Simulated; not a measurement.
# TiO₂: holes along c and perpendicular to it

Anatase (TiO₂), tetragonal, space group I4₁/amd (No. 141), with a = 3.772 Å and c = 9.551 Å. The plot compares the c axis with directions perpendicular to it, at 300 K. The bands were computed in Quantum ESPRESSO with PBEsol on 12 × 12 × 12 k-points. Transport follows from them with one relaxation time τ for all states and with bands that stay as they are when carriers are added. The cell was relaxed with the same functional.

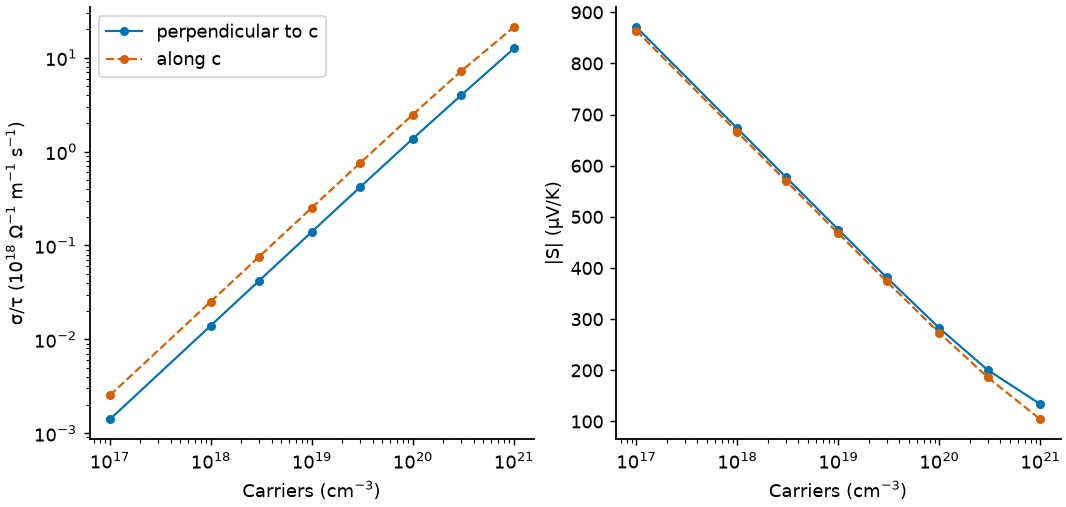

At 10²⁰ holes per cm³ σ/τ is 1.8 times as large along c as perpendicular to it, while |S| differs by 9 µV/K (282 perpendicular to c, 273 along it). That is typical of a band with unequal masses: the masses set the conductivity in each direction, while the Seebeck coefficient depends mainly on where the Fermi level lies. The ratio is that of σ/τ; a relaxation time that depends on direction would change it.

Measured cost of this study's runs, whether or not they are used above (Quantum ESPRESSO's pw.x, PBEsol, TiO2, 6 atoms, cutoff 45 Ry), all on 4 MPI ranks of Arm Neoverse V1, shared host:

| run | k-mesh | dense mesh | runs | wall time |
| --- | --- | --- | --- | --- |
| SCF | 6×6×6 | – | 1 | 27 s |
| cell relaxation | 8×8×8 | – | 1 | 7.2 min |
| SCF | 8×8×8 | – | 1 | 70 s |
| states at fixed density | 12×12×12 | 12×12×12 | 1 | 54 s |
| bands at fixed density | – | – | 4 | 7.7 to 57 s each |

Each time is that of one step. Some steps read the files of earlier runs, which need not all be listed here.

[This study's Quantum ESPRESSO runs used version 7.5.]
